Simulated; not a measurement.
# Phonons of Mo

Mo in the cubic space group Im3̄m, a = 3.130 Å. The plot shows phonons computed with PBEsol by linear response on a 4 × 4 × 4 mesh of wavevectors (a plane-wave cutoff of 420 eV and 20 × 20 × 20 k-points), at the computed lattice constants. The density of states is smoothed a little.

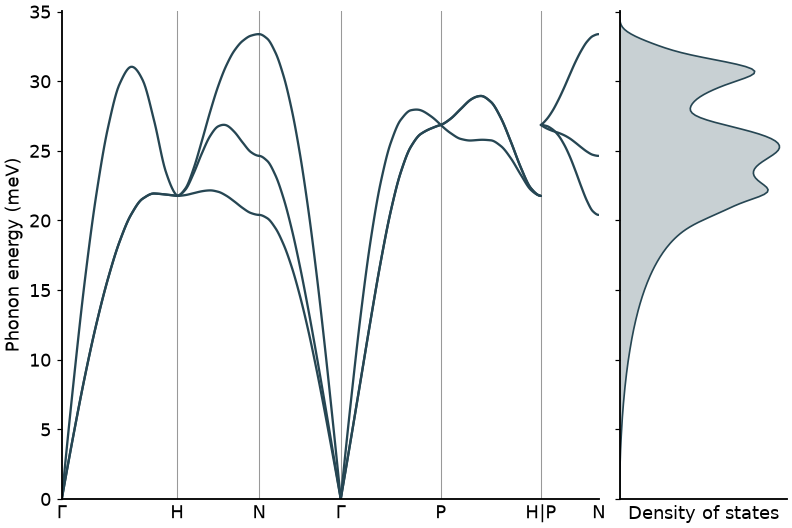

One atom in the primitive cell leaves just the three acoustic branches. The top of the dispersion is 33.4 meV, reached at N. Along Γ–H, for example, the two lowest branches coincide: they are the transverse acoustic pair, which reaches 21.8 meV at H. With these modes the heat capacity at 300 K is 93 % of the Dulong–Petit value.

Cost of the run (DFPT phonons, PBEsol, Mo, 1 atom, k-mesh 20×20×20, cutoff 420 eV, q-mesh 4×4×4): 65 s of wall time on 8 threads of Arm Neoverse V2, shared host.
